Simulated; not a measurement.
# Surface and inner layers of WSi₂(001)

A free-standing slab of WSi₂ with (001) faces, 12 atoms in the cell. Computed with PBE (a plane-wave cutoff of 420 eV and 12 × 12 × 1 k-points). Curves are smoothed (Gaussian, σ = 0.15 eV).

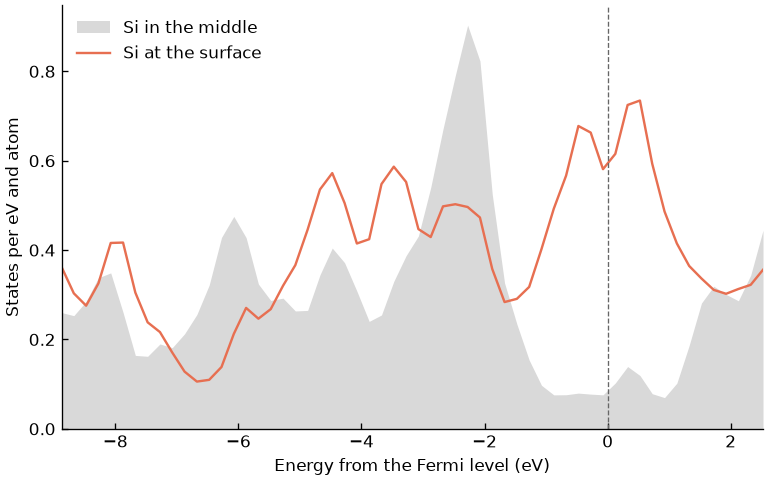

At the Fermi level a surface Si atom has 0.59 states per eV, a Si atom in the middle 0.086. Both layers compared hold Si alone. Within 1 eV below zero the surface layer's states are mainly Si 3p (79 %) with Si 3s (21 %), those in the middle mostly Si 3p (80 %) with Si 3s (20 %).

Spin–orbit coupling is left out; with W it would split and shift some states. So thin a slab has no true bulk in its middle.

Cost of the run (SCF, states at listed k-points and DOS, PBE, Si2W, 12 atoms, k-mesh 12×12×1, cutoff 420 eV): 12 s of wall time on 8 threads of Arm Neoverse V2, shared host.
